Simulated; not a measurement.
# Geometry relaxation of W3Se2S4 (part 1 of 2)

The run: geometry relaxation of W3Se2S4 (9 atoms in the cell). Method and program: DFT, PBEsol, plane waves, PAW, no spin polarisation.

The structure derives from a Materials Project entry.

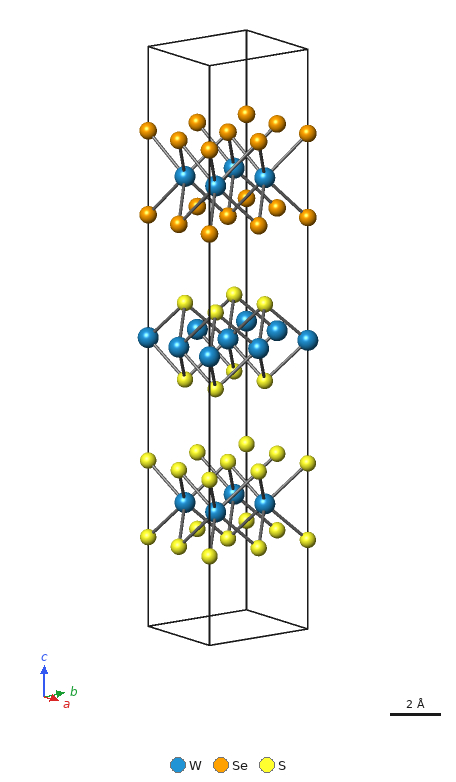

Fig. 1: The input geometry (ball-and-stick view of the 2 × 2 repeat of the cell, with the vacuum cut short, seen slightly off an axis). Near neighbours in the crystal (not all of them lie inside the picture): W has 6 S at 2.42 Å; W has 6 Se at 2.52 Å; Se has 3 W at 2.52 Å; S has 3 W at 2.42 Å.

**Input**
```yaml
crystal:
  lattice:
    - [3.2252789911, 0.0, 0.0]
    - [-1.6126394956, 2.7931735406, 0.0]
    - [0.0, 0.0, 28.5095040376]
  atoms:
    - { symbol: W, position: [0.66666667, 0.33333333, 0.11685963] }
    - { symbol: W, position: [0.66666667, 0.33333333, 0.57882249] }
    - { symbol: W, position: [0.0, 0.0, 0.34529874] }
    - { symbol: Se, position: [0.0, 0.0, 0.519285] }
    - { symbol: Se, position: [0.0, 0.0, 0.6382724] }
    - { symbol: S, position: [0.66666667, 0.33333333, 0.39952593] }
    - { symbol: S, position: [0.0, 0.0, 0.06263696] }
    - { symbol: S, position: [0.0, 0.0, 0.17107899] }
    - { symbol: S, position: [0.66666667, 0.33333333, 0.29105886] }
kpoints:
  mp_grid: { grid: [9, 9, 2] }
hamiltonian:
  xc: pbesol
scf:
  occupations: { method: fermi_dirac, width: 0.03 }
relax:
  f_tol: 0.01
  cell: {}
  max_steps: 120
output:
  write_density: true
  write_potential: true
  elf: true
  volumetric_format: npy
```

Launched with:
```bash
dft run input.yaml --threads 4 --pin off --max-ram 4608MiB --backend cpu --events-out ev --progress --plain --runs-dir out
```

**What the program printed**
```
Engine: dft, x86_64-unknown-linux-gnu
Pseudopotentials: kind: paw
Pseudopotential: W, paw, valence charge 14, recommended cutoff 420 eV (normal), W.paw
Pseudopotential: Se, paw, valence charge 16, recommended cutoff 420 eV (normal), Se.paw
Pseudopotential: S, paw, valence charge 6, recommended cutoff 420 eV (normal), S.paw
Functional definition: PBEsol
  exchange = pbesol_x
  correlation = pbesol_c
Crystal: 9 atoms, lattice volume = 256.835 Å³
Basis set: ecut = 420 eV, 5147 PW (Γ), exchange–correlation on 48×48×384 points (8 copies of the dense FFT grid, shifted against one another)
Bands: 59, of which v1, the nominal top of the filled ones, is band 49 counted from 1 (48 counted from 0)
Symmetry: 6 space group operations
Space group: P3m1 (ITA 156), of the structure as read, at distance tolerance 6.4e-5 Å
k-points: 24 of 162 (time reversal used)
Non-local potential: W, projectors of the file, l = 0: 3, l = 1: 2, l = 2: 2, l = 3: 1
Non-local potential: Se, projectors of the file, l = 0: 2, l = 1: 2, l = 2: 3, l = 3: 1
Non-local potential: S, projectors of the file, l = 0: 2, l = 1: 2, l = 2: 2
PAW form: soft (Blöchl's): semilocal exchange-correlation on the pseudo side does not see the compensation charge
PAW frozen core: W, regenerated for the run's functional, and the local potential with it (the file was generated under x = pbe(κ = 0.804, μ = 0.2195149727645171), c = pbe(β = 0.06672455060314922))
PAW frozen core: Se, regenerated for the run's functional, and the local potential with it (the file was generated under x = pbe(κ = 0.804, μ = 0.2195149727645171), c = pbe(β = 0.06672455060314922))
PAW frozen core: S, regenerated for the run's functional, and the local potential with it (the file was generated under x = pbe(κ = 0.804, μ = 0.2195149727645171), c = pbe(β = 0.06672455060314922))
PAW one-centre angular grid: W, 590 points (default); XC on 64 Gauss nodes
PAW one-centre angular grid: Se, 590 points (default); XC on 64 Gauss nodes
PAW one-centre angular grid: S, 110 points (default); XC on 64 Gauss nodes
Initial density: superposition of atomic densities (neutral atoms: chi_scale 0, normalization atom), corrected by the library's trained network
Initial wavefunctions: pseudopotential atomic-orbital guess
Functional: x = pbesol(κ = 0.804, μ = 0.12345679012345678), c = pbesol(β = 0.046)
SCF iter   1: F=—  HF=-45164.763965 eV  |F-HF|=—  |Δ(HF+E_count)|=         —  Δρ=6.30e-3  dr2=2.20e-1  ethr=1.77e-3  ⟨swp⟩=8.0  Hψ=5954  notcnv=0
preconditioner: auto → Resta (q_TF=auto, 2.324 Å⁻¹)  ε∞=5.3  [insulator: Δε(μ)=0.808 eV  Ē_g=8.257 eV  σ=0.030 eV  W_gap=1.00  n_scr=50 (ndim 8)  ℏωp=17.0 eV  f_vac=0.332  D(μ)=0.00/eV (n_scr^D=0)  ε∞_Penn≈5.3  vacuum switching on, ρ_ref=4.9e-3 e/Å³]
SCF iter   2: F=—  HF=-45164.745256 eV  |F-HF|=—  |Δ(HF+E_count)|=   1.87e-2  Δρ=2.69e-3  dr2=1.83e-2  ethr=2.25e-4  ⟨swp⟩=2.9  Hψ=2473  notcnv=0  defer=56
SCF iter   3: F=—  HF=-45164.746275 eV  |F-HF|=—  |Δ(HF+E_count)|=   1.02e-3  Δρ=1.49e-3  dr2=3.70e-3  ethr=1.86e-5  ⟨swp⟩=2.1  Hψ=2004  notcnv=0  defer=56
SCF iter   4: F=—  HF=-45164.748145 eV  |F-HF|=—  |Δ(HF+E_count)|=   1.87e-3  Δρ=4.42e-4  dr2=1.72e-3  ethr=3.78e-6  ⟨swp⟩=2.1  Hψ=2274  notcnv=0  defer=56
SCF iter   5: F=—  HF=-45164.748040 eV  |F-HF|=—  |Δ(HF+E_count)|=   1.06e-4  Δρ=1.34e-4  dr2=1.20e-4  ethr=1.75e-6  ⟨swp⟩=2.2  Hψ=1686  notcnv=0  defer=56
SCF iter   6: F=—  HF=-45164.748045 eV  |F-HF|=—  |Δ(HF+E_count)|=   5.20e-6  Δρ=5.99e-5  dr2=5.23e-5  ethr=1.22e-7  ⟨swp⟩=2.4  Hψ=2500  notcnv=0  defer=56
SCF iter   7: F=—  HF=-45164.748065 eV  |F-HF|=—  |Δ(HF+E_count)|=   2.01e-5  Δρ=3.80e-5  dr2=5.31e-6  ethr=5.33e-8  ⟨swp⟩=2.6  Hψ=2535  notcnv=0  defer=56
SCF iter   8: F=—  HF=-45164.748065 eV  |F-HF|=—  |Δ(HF+E_count)|=   2.16e-7  Δρ=1.91e-5  dr2=3.68e-6  ethr=5.41e-9  ⟨swp⟩=2.3  Hψ=2546  notcnv=0  defer=56
SCF iter   9: F=—  HF=-45164.748065 eV  |F-HF|=—  |Δ(HF+E_count)|=   1.06e-7  Δρ=7.20e-6  dr2=2.41e-7  ethr=3.75e-9  ⟨swp⟩=2.6  Hψ=2356  notcnv=0  defer=56
SCF iter  10: F=-45164.748065 eV  HF=-45164.748065 eV  |F-HF|=1.56e-8  |Δ(HF+E_count)|=   3.10e-8  Δρ=2.88e-6  dr2=4.95e-8  ethr=1.02e-10  ⟨swp⟩=11.4  Hψ=11056  notcnv=0
SCF 1 converged in 10 iterations: F = -45164.748065 eV  dr2 = 4.95e-8
  Residual-converged pass: ⟨swp⟩=1.0  Hψ=1513  notcnv=0  max |occ|·‖R‖ = 7.0e-9 eV (tolerance 1.0e-8 eV)  dr2=4.95e-8  dr2_onsite=2.29e-9  max |Δocc| = 5.5e-18
  greatest PAW one-centre occupation: 1.000 electrons in one spin orbital (limit 2), on the Se atom at site 3 (counted from 0), in its partial waves of l = 2
relax step   1: F+E_penalty+E_count = -45164.74806496 eV  Δ(F+E_penalty+E_count) = +0.000e0 eV  max|allowed force component| = 1.421e-1 eV/Å  Δτ_max = 0.0000 Å  P = -1.921 GPa  Ω = 256.835 Å³  (10 SCF iters, dr2 threshold 1.00e-7 eV, accepted)
Crystal: 9 atoms, lattice volume = 238.378 Å³
Basis set: ecut = 420 eV, 4643 PW (Γ), exchange–correlation on 48×48×384 points (8 copies of the dense FFT grid, shifted against one another)
Initial density: handed on by an earlier stage of this run
Initial wavefunctions: those handed on with the density
iter 1 solved again at ethr=2.33e-4 eV; its pass at ethr=3.10e-3 eV (dr2=2.29e-1 eV) is discarded
SCF iter   1: F=—  HF=-45164.693632 eV  |F-HF|=—  |Δ(HF+E_count)|=         —  Δρ=6.96e-3  dr2=2.36e-1  ethr=2.33e-4  ⟨swp⟩=3.6  Hψ=8002  notcnv=0  defer=1
preconditioner: auto → Resta (q_TF=auto, 2.353 Å⁻¹)  ε∞=5.3  [insulator: Δε(μ)=1.175 eV  Ē_g=8.538 eV  σ=0.030 eV  W_gap=1.00  n_scr=38 (ndim 8)  ℏωp=17.7 eV  f_vac=0.320  D(μ)=0.00/eV (n_scr^D=0)  ε∞_Penn≈5.3  vacuum switching on, ρ_ref=5.3e-3 e/Å³]
SCF iter   2: F=—  HF=-45164.659801 eV  |F-HF|=—  |Δ(HF+E_count)|=   3.38e-2  Δρ=3.78e-3  dr2=3.57e-2  ethr=2.33e-4  ⟨swp⟩=3.7  Hψ=2198  notcnv=0  defer=13
SCF iter   3: F=—  HF=-45164.654138 eV  |F-HF|=—  |Δ(HF+E_count)|=   5.66e-3  Δρ=1.86e-3  dr2=1.02e-2  ethr=3.64e-5  ⟨swp⟩=2.2  Hψ=2205  notcnv=0  defer=34
SCF iter   4: F=—  HF=-45164.652980 eV  |F-HF|=—  |Δ(HF+E_count)|=   1.16e-3  Δρ=4.61e-4  dr2=1.68e-3  ethr=1.04e-5  ⟨swp⟩=2.2  Hψ=2129  notcnv=0  defer=34
SCF iter   5: F=—  HF=-45164.652890 eV  |F-HF|=—  |Δ(HF+E_count)|=   8.95e-5  Δρ=2.36e-4  dr2=2.88e-4  ethr=1.71e-6  ⟨swp⟩=2.1  Hψ=1812  notcnv=0  defer=34
SCF iter   6: F=—  HF=-45164.652917 eV  |F-HF|=—  |Δ(HF+E_count)|=   2.74e-5  Δρ=9.35e-5  dr2=6.29e-5  ethr=2.94e-7  ⟨swp⟩=2.4  Hψ=1981  notcnv=0  defer=34
SCF iter   7: F=—  HF=-45164.652921 eV  |F-HF|=—  |Δ(HF+E_count)|=   3.33e-6  Δρ=4.99e-5  dr2=1.69e-5  ethr=6.41e-8  ⟨swp⟩=2.4  Hψ=2224  notcnv=0  defer=34
SCF iter   8: F=—  HF=-45164.652922 eV  |F-HF|=—  |Δ(HF+E_count)|=   1.64e-6  Δρ=1.58e-5  dr2=1.91e-6  ethr=1.73e-8  ⟨swp⟩=2.0  Hψ=1784  notcnv=0  defer=34
SCF iter   9: F=-45164.652923 eV  HF=-45164.652923 eV  |F-HF|=6.73e-8  |Δ(HF+E_count)|=   7.87e-7  Δρ=5.87e-6  dr2=3.13e-7  ethr=9.18e-10  ⟨swp⟩=12.5  Hψ=13520  notcnv=0
SCF 2 converged in 9 iterations: F = -45164.652923 eV  dr2 = 3.13e-7
relax step   2: F+E_penalty+E_count = -45164.65292313 eV  Δ(F+E_penalty+E_count) = +9.514e-2 eV  max|allowed force component| = 3.066e-1 eV/Å  Δτ_max = 0.1384 Å  P = +2.066 GPa  Ω = 238.378 Å³  energy of the carried Pulay correction = +2.078e-3 eV  (9 SCF iters, dr2 threshold 9.00e-7 eV, rejected (line search))
Crystal: 9 atoms, lattice volume = 249.521 Å³
Basis set: ecut = 420 eV, 4907 PW (Γ), exchange–correlation on 48×48×384 points (8 copies of the dense FFT grid, shifted against one another)
iter 1 solved again at ethr=7.51e-5 eV; its pass at ethr=3.10e-3 eV (dr2=7.36e-2 eV) is discarded
SCF iter   1: F=—  HF=-45164.811962 eV  |F-HF|=—  |Δ(HF+E_count)|=         —  Δρ=3.69e-3  dr2=7.84e-2  ethr=7.51e-5  ⟨swp⟩=3.6  Hψ=7589  notcnv=0  defer=5
preconditioner: auto → Resta (q_TF=auto, 2.335 Å⁻¹)  ε∞=5.2  [insulator: Δε(μ)=1.090 eV  Ē_g=8.423 eV  σ=0.030 eV  W_gap=1.00  n_scr=50 (ndim 8)  ℏωp=17.3 eV  f_vac=0.327  D(μ)=0.00/eV (n_scr^D=0)  ε∞_Penn≈5.2  vacuum switching on, ρ_ref=5.1e-3 e/Å³]
SCF iter   2: F=—  HF=-45164.800190 eV  |F-HF|=—  |Δ(HF+E_count)|=   1.18e-2  Δρ=2.05e-3  dr2=1.17e-2  ethr=7.51e-5  ⟨swp⟩=3.8  Hψ=2092  notcnv=0  defer=8
SCF iter   3: F=—  HF=-45164.798316 eV  |F-HF|=—  |Δ(HF+E_count)|=   1.87e-3  Δρ=9.56e-4  dr2=3.20e-3  ethr=1.19e-5  ⟨swp⟩=2.7  Hψ=2206  notcnv=0  defer=12
SCF iter   4: F=—  HF=-45164.797978 eV  |F-HF|=—  |Δ(HF+E_count)|=   3.38e-4  Δρ=2.56e-4  dr2=4.36e-4  ethr=3.26e-6  ⟨swp⟩=2.2  Hψ=2222  notcnv=0  defer=10
SCF iter   5: F=—  HF=-45164.797971 eV  |F-HF|=—  |Δ(HF+E_count)|=   6.91e-6  Δρ=1.46e-4  dr2=1.53e-4  ethr=4.45e-7  ⟨swp⟩=2.1  Hψ=1915  notcnv=0  defer=10
SCF iter   6: F=—  HF=-45164.797975 eV  |F-HF|=—  |Δ(HF+E_count)|=   3.49e-6  Δρ=5.29e-5  dr2=1.71e-5  ethr=1.56e-7  ⟨swp⟩=2.0  Hψ=1770  notcnv=0  defer=11
SCF iter   7: F=—  HF=-45164.797981 eV  |F-HF|=—  |Δ(HF+E_count)|=   6.24e-6  Δρ=3.41e-5  dr2=1.23e-5  ethr=1.74e-8  ⟨swp⟩=2.6  Hψ=2522  notcnv=0  defer=11
SCF iter   8: F=—  HF=-45164.797981 eV  |F-HF|=—  |Δ(HF+E_count)|=   2.88e-7  Δρ=9.76e-6  dr2=6.13e-7  ethr=1.26e-8  ⟨swp⟩=2.0  Hψ=1799  notcnv=0  defer=11
SCF iter   9: F=—  HF=-45164.797972 eV  |F-HF|=—  |Δ(HF+E_count)|=   9.30e-6  Δρ=2.89e-6  dr2=6.58e-8  ethr=6.25e-10  ⟨swp⟩=2.5  Hψ=2527  notcnv=0  defer=11
SCF iter  10: F=—  HF=-45164.797972 eV  |F-HF|=—  |Δ(HF+E_count)|=   1.84e-8  Δρ=1.43e-6  dr2=1.24e-8  ethr=6.72e-11  ⟨swp⟩=2.0  Hψ=2500  notcnv=0  defer=11
SCF iter  11: F=—  HF=-45164.797972 eV  |F-HF|=—  |Δ(HF+E_count)|=   8.53e-9  Δρ=7.58e-7  dr2=9.03e-9  ethr=1.26e-11  ⟨swp⟩=2.0  Hψ=1964  notcnv=0  defer=11
SCF iter  12: F=—  HF=-45164.797972 eV  |F-HF|=—  |Δ(HF+E_count)|=  1.46e-10  Δρ=3.43e-7  dr2=6.66e-10  ethr=9.21e-12  ⟨swp⟩=2.0  Hψ=1670  notcnv=0  defer=11
SCF iter  13: F=—  HF=-45164.797972 eV  |F-HF|=—  |Δ(HF+E_count)|=  5.09e-11  Δρ=1.15e-7  dr2=1.38e-10  ethr=1.00e-12  ⟨swp⟩=2.0  Hψ=1940  notcnv=0  defer=11
SCF iter  14: F=-45164.797972 eV  HF=-45164.797972 eV  |F-HF|=2.18e-11  |Δ(HF+E_count)|=  7.28e-11  Δρ=7.11e-8  dr2=6.57e-11  ethr=1.00e-12  ⟨swp⟩=8.0  Hψ=7427  notcnv=0
SCF 3 converged in 14 iterations: F = -45164.797972 eV  dr2 = 6.57e-11
relax step   3: F+E_penalty+E_count = -45164.79797188 eV  Δ(F+E_penalty+E_count) = -4.991e-2 eV  max|allowed force component| = 1.021e-1 eV/Å  Δτ_max = 0.0662 Å  P = -0.357 GPa  Ω = 249.521 Å³  energy of the carried Pulay correction = +8.055e-4 eV  (14 SCF iters, accepted)
Crystal: 9 atoms, lattice volume = 247.814 Å³
Basis set: ecut = 420 eV, 4883 PW (Γ), exchange–correlation on 48×48×384 points (8 copies of the dense FFT grid, shifted against one another)
iter 1 solved again at ethr=2.11e-5 eV; its pass at ethr=3.10e-3 eV (dr2=2.07e-2 eV) is discarded
SCF iter   1: F=—  HF=-45164.803636 eV  |F-HF|=—  |Δ(HF+E_count)|=         —  Δρ=2.97e-3  dr2=2.04e-2  ethr=2.11e-5  ⟨swp⟩=2.9  Hψ=6471  notcnv=0  defer=2
preconditioner: auto → Resta (q_TF=auto, 2.337 Å⁻¹)  ε∞=5.2  [insulator: Δε(μ)=1.087 eV  Ē_g=8.432 eV  σ=0.030 eV  W_gap=1.00  n_scr=50 (ndim 8)  ℏωp=17.3 eV  f_vac=0.326  D(μ)=0.00/eV (n_scr^D=0)  ε∞_Penn≈5.2  vacuum switching on, ρ_ref=5.2e-3 e/Å³]
SCF iter   2: F=—  HF=-45164.801170 eV  |F-HF|=—  |Δ(HF+E_count)|=   2.47e-3  Δρ=1.47e-3  dr2=4.23e-3  ethr=2.09e-5  ⟨swp⟩=2.9  Hψ=1864  notcnv=0  defer=5
SCF iter   3: F=—  HF=-45164.800681 eV  |F-HF|=—  |Δ(HF+E_count)|=   4.89e-4  Δρ=7.63e-4  dr2=1.04e-3  ethr=4.32e-6  ⟨swp⟩=2.8  Hψ=2280  notcnv=0  defer=5
SCF iter   4: F=—  HF=-45164.800574 eV  |F-HF|=—  |Δ(HF+E_count)|=   1.07e-4  Δρ=9.57e-5  dr2=8.13e-5  ethr=1.06e-6  ⟨swp⟩=2.2  Hψ=1807  notcnv=0  defer=4
SCF iter   5: F=—  HF=-45164.800511 eV  |F-HF|=—  |Δ(HF+E_count)|=   6.30e-5  Δρ=5.04e-5  dr2=3.06e-5  ethr=8.30e-8  ⟨swp⟩=2.4  Hψ=2020  notcnv=0  defer=4
SCF iter   6: F=—  HF=-45164.800509 eV  |F-HF|=—  |Δ(HF+E_count)|=   1.65e-6  Δρ=1.89e-5  dr2=3.20e-6  ethr=3.13e-8  ⟨swp⟩=2.0  Hψ=1746  notcnv=0  defer=4
SCF iter   7: F=—  HF=-45164.800509 eV  |F-HF|=—  |Δ(HF+E_count)|=   2.06e-7  Δρ=9.33e-6  dr2=1.02e-6  ethr=6.65e-10  ⟨swp⟩=12.5  Hψ=13437  notcnv=0
SCF iter   8: F=-45164.800509 eV  HF=-45164.800509 eV  |F-HF|=1.11e-8  |Δ(HF+E_count)|=   5.84e-8  Δρ=2.62e-6  dr2=4.42e-8  ethr=6.65e-10  ⟨swp⟩=11.8  Hψ=12192  notcnv=0
SCF 4 converged in 8 iterations: F = -45164.800509 eV  dr2 = 4.42e-8
  Residual-converged pass: ⟨swp⟩=1.0  Hψ=1512  notcnv=0  max |occ|·‖R‖ = 7.0e-9 eV (tolerance 1.0e-8 eV)  dr2=4.42e-8  dr2_onsite=1.84e-9  max |Δocc| = 1.1e-19
relax step   4: F+E_penalty+E_count = -45164.80050939 eV  Δ(F+E_penalty+E_count) = -2.538e-3 eV  max|allowed force component| = 3.887e-2 eV/Å  Δτ_max = 0.0517 Å  P = -0.058 GPa  Ω = 247.814 Å³  energy of the carried Pulay correction = +9.967e-4 eV  (8 SCF iters, dr2 threshold 6.51e-7 eV, accepted)
Crystal: 9 atoms, lattice volume = 247.469 Å³
Basis set: ecut = 420 eV, 4895 PW (Γ), exchange–correlation on 48×48×384 points (8 copies of the dense FFT grid, shifted against one another)
iter 1 solved again at ethr=4.99e-6 eV; its pass at ethr=3.10e-3 eV (dr2=4.89e-3 eV) is discarded
SCF iter   1: F=—  HF=-45164.801688 eV  |F-HF|=—  |Δ(HF+E_count)|=         —  Δρ=1.54e-3  dr2=4.88e-3  ethr=4.99e-6  ⟨swp⟩=3.2  Hψ=6437  notcnv=0
preconditioner: auto → Resta (q_TF=auto, 2.338 Å⁻¹)  ε∞=5.2  [insulator: Δε(μ)=1.078 eV  Ē_g=8.436 eV  σ=0.030 eV  W_gap=1.00  n_scr=50 (ndim 8)  ℏωp=17.3 eV  f_vac=0.326  D(μ)=0.00/eV (n_scr^D=0)  ε∞_Penn≈5.2  vacuum switching on, ρ_ref=5.2e-3 e/Å³]
SCF iter   2: F=—  HF=-45164.801068 eV  |F-HF|=—  |Δ(HF+E_count)|=   6.20e-4  Δρ=7.56e-4  dr2=1.01e-3  ethr=4.98e-6  ⟨swp⟩=2.0  Hψ=1614  notcnv=0
SCF iter   3: F=—  HF=-45164.800935 eV  |F-HF|=—  |Δ(HF+E_count)|=   1.33e-4  Δρ=3.90e-4  dr2=2.46e-4  ethr=1.03e-6  ⟨swp⟩=2.2  Hψ=1933  notcnv=0
SCF iter   4: F=—  HF=-45164.800906 eV  |F-HF|=—  |Δ(HF+E_count)|=   2.95e-5  Δρ=4.71e-5  dr2=3.27e-5  ethr=2.51e-7  ⟨swp⟩=2.3  Hψ=1973  notcnv=0
SCF iter   5: F=—  HF=-45164.800864 eV  |F-HF|=—  |Δ(HF+E_count)|=   4.23e-5  Δρ=2.35e-5  dr2=5.75e-6  ethr=3.34e-8  ⟨swp⟩=2.6  Hψ=1890  notcnv=0
SCF iter   6: F=—  HF=-45164.800863 eV  |F-HF|=—  |Δ(HF+E_count)|=   1.16e-7  Δρ=7.57e-6  dr2=4.98e-7  ethr=5.86e-9  ⟨swp⟩=2.0  Hψ=1905  notcnv=0
SCF iter   7: F=—  HF=-45164.800864 eV  |F-HF|=—  |Δ(HF+E_count)|=   8.83e-8  Δρ=3.61e-6  dr2=1.55e-7  ethr=9.64e-11  ⟨swp⟩=11.9  Hψ=11719  notcnv=0
SCF iter   8: F=-45164.800864 eV  HF=-45164.800864 eV  |F-HF|=2.82e-9  |Δ(HF+E_count)|=   4.98e-9  Δρ=1.22e-6  dr2=9.98e-9  ethr=9.64e-11  ⟨swp⟩=11.0  Hψ=10354  notcnv=0
SCF 5 converged in 8 iterations: F = -45164.800864 eV  dr2 = 9.98e-9
relax step   5: F+E_penalty+E_count = -45164.80086350 eV  Δ(F+E_penalty+E_count) = -3.541e-4 eV  max|allowed force component| = 4.904e-3 eV/Å  Δτ_max = 0.0254 Å  P = +0.016 GPa  Ω = 247.469 Å³  energy of the carried Pulay correction = +1.036e-3 eV  (8 SCF iters, dr2 threshold 9.45e-8 eV, accepted)
Initial wavefunctions: pseudopotential atomic-orbital guess (no wavefunctions were taken with the density)
iter 1 solved again at ethr=4.59e-7 eV; its pass at ethr=3.10e-3 eV (dr2=4.50e-4 eV) is discarded
SCF iter   1: F=—  HF=-45164.799888 eV  |F-HF|=—  |Δ(HF+E_count)|=         —  Δρ=4.32e-5  dr2=6.79e-7  ethr=4.59e-7  ⟨swp⟩=4.0  Hψ=10492  notcnv=0
eigensolver tolerance schedule: the retry pair's looser diagonalisation over-reported the residual by 661.04 of it (diagonalisation noise at 0.11 of the residual, at the tolerance the schedule requests for it); recorded, not acted on — ethr = c·dr2/N_el stays at c = 1.0e-1
preconditioner: auto → Resta (q_TF=auto, 2.338 Å⁻¹)  ε∞=5.2  [insulator: Δε(μ)=1.077 eV  Ē_g=8.435 eV  σ=0.030 eV  W_gap=1.00  n_scr=50 (ndim 8)  ℏωp=17.3 eV  f_vac=0.326  D(μ)=0.00/eV (n_scr^D=0)  ε∞_Penn≈5.2  vacuum switching on, ρ_ref=5.2e-3 e/Å³]
SCF iter   2: F=—  HF=-45164.799842 eV  |F-HF|=—  |Δ(HF+E_count)|=   4.61e-5  Δρ=2.24e-5  dr2=1.87e-7  ethr=6.93e-10  ⟨swp⟩=3.3  Hψ=3242  notcnv=0
SCF iter   3: F=—  HF=-45164.799842 eV  |F-HF|=—  |Δ(HF+E_count)|=   5.42e-8  Δρ=4.40e-6  dr2=3.18e-8  ethr=1.91e-10  ⟨swp⟩=2.0  Hψ=2588  notcnv=0
SCF iter   4: F=—  HF=-45164.799842 eV  |F-HF|=—  |Δ(HF+E_count)|=   1.51e-9  Δρ=1.22e-6  dr2=4.85e-9  ethr=3.24e-11  ⟨swp⟩=2.1  Hψ=2420  notcnv=0
SCF iter   5: F=—  HF=-45164.799842 eV  |F-HF|=—  |Δ(HF+E_count)|=  3.49e-10  Δρ=3.47e-7  dr2=3.34e-10  ethr=4.95e-12  ⟨swp⟩=2.9  Hψ=2007  notcnv=0
SCF iter   6: F=—  HF=-45164.799842 eV  |F-HF|=—  |Δ(HF+E_count)|=  5.82e-11  Δρ=1.23e-7  dr2=1.73e-10  ethr=1.00e-12  ⟨swp⟩=9.5  Hψ=8409  notcnv=0
SCF iter   7: F=-45164.799842 eV  HF=-45164.799842 eV  |F-HF|=4.37e-11  |Δ(HF+E_count)|=  1.46e-11  Δρ=5.42e-8  dr2=3.02e-11  ethr=1.00e-12  ⟨swp⟩=7.8  Hψ=7122  notcnv=0
SCF 6 converged in 7 iterations: F = -45164.799842 eV  dr2 = 3.02e-11
relax step   6: F+E_penalty+E_count = -45164.79984185 eV  Δ(F+E_penalty+E_count) = +1.022e-3 eV  max|allowed force component| = 4.773e-3 eV/Å  Δτ_max = 0.0000 Å  P = +0.016 GPa  Ω = 247.469 Å³  stress off target by 2.91e-2 GPa  SCF on the basis re-selected at this cell (its energy is not comparable with the rows above)  (7 SCF iters)
```

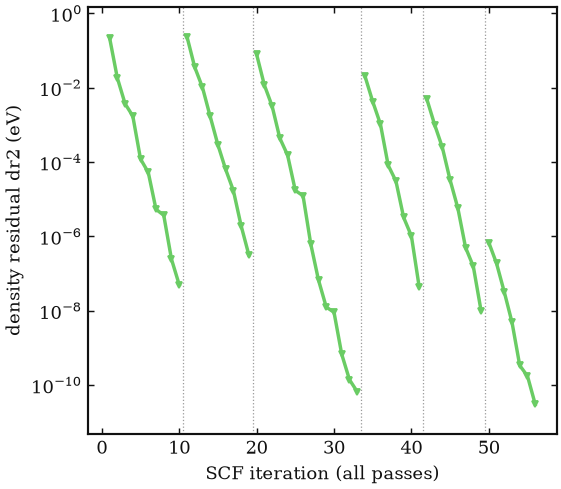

Fig. 2: Convergence of the self-consistent field: density residual dr2 against the SCF iteration. The dotted lines part the SCF passes of the relaxation: geometry steps, rejected trials and re-solves on a re-selected basis. The 6 passes take 7 to 14 iterations each, 56 in all.

Cost: the PBEsol relaxation behind this (9 atoms in its input) took 2 min of wall time on 4 threads of Intel Xeon at 2.5 GHz (Skylake/Cascade Lake), with a peak memory of 0.83 GiB. The host was shared, so the time is rough. The program was a development build.
